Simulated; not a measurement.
# Si: band gap under strain

Si, cubic, space group Fd3̄m (No. 227), with a = 5.444 Å. The plane perpendicular to [111] was stretched or squeezed and the cell left free along [111], as in a thin film on a substrate; bands by the unnamed code with r²SCAN. The gap is that between the band edges, searched over the whole zone.

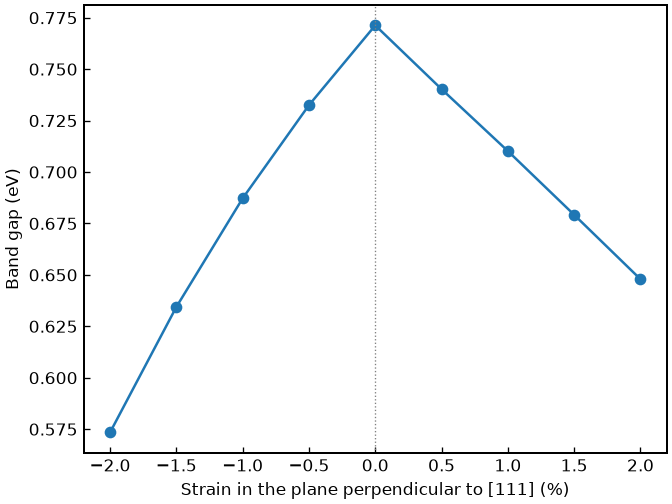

Strain of either sign narrows the gap from its 0.77 eV at rest: compression by 78 meV per percent, stretching by 62 meV per percent, taken from the steps next to rest. Band edges that are degenerate in the cubic crystal split under strain of either sign, which is why the gap has a peak at rest. The gap itself is probably too small, as r²SCAN gaps mostly are.

The crystal structure behind this run, an ordinary form of Si, was measured under non-ambient conditions.

Values given without a source come from calculations.

Wall times in the study that this comes from, which may hold more runs than are used here (unnamed code, r2SCAN, Si, 2 atoms, cutoff 500 eV), all on 4 threads of Arm Neoverse V1, shared host:

| run | k-mesh | dense mesh | runs | wall time |
| --- | --- | --- | --- | --- |
| SCF | 6×6×6 | – | 1 | 1.3 s |
| cell relaxation | 8×8×8 | – | 2 | 2.4 to 2.8 s each |
| SCF | 8×8×8 | – | 1 | 1 s |
| SCF, dense-mesh levels and bands, from a saved state | 8×8×8 | 14×14×14 | 1 | 1.9 s |
| SCF and states at listed k-points, from a saved state | 8×8×8 | – | 25 | 0.95 to 2.9 s each |
| relaxation of atoms | 8×8×8 | – | 15 | 4.5 to 5.4 s each |
| SCF, dense-mesh levels and bands, from a saved state | 8×8×8 | 12×12×12 | 8 | 2.9 to 3.1 s each |

Each time is that of one step. Some steps read the files of earlier runs, which need not all be listed here.
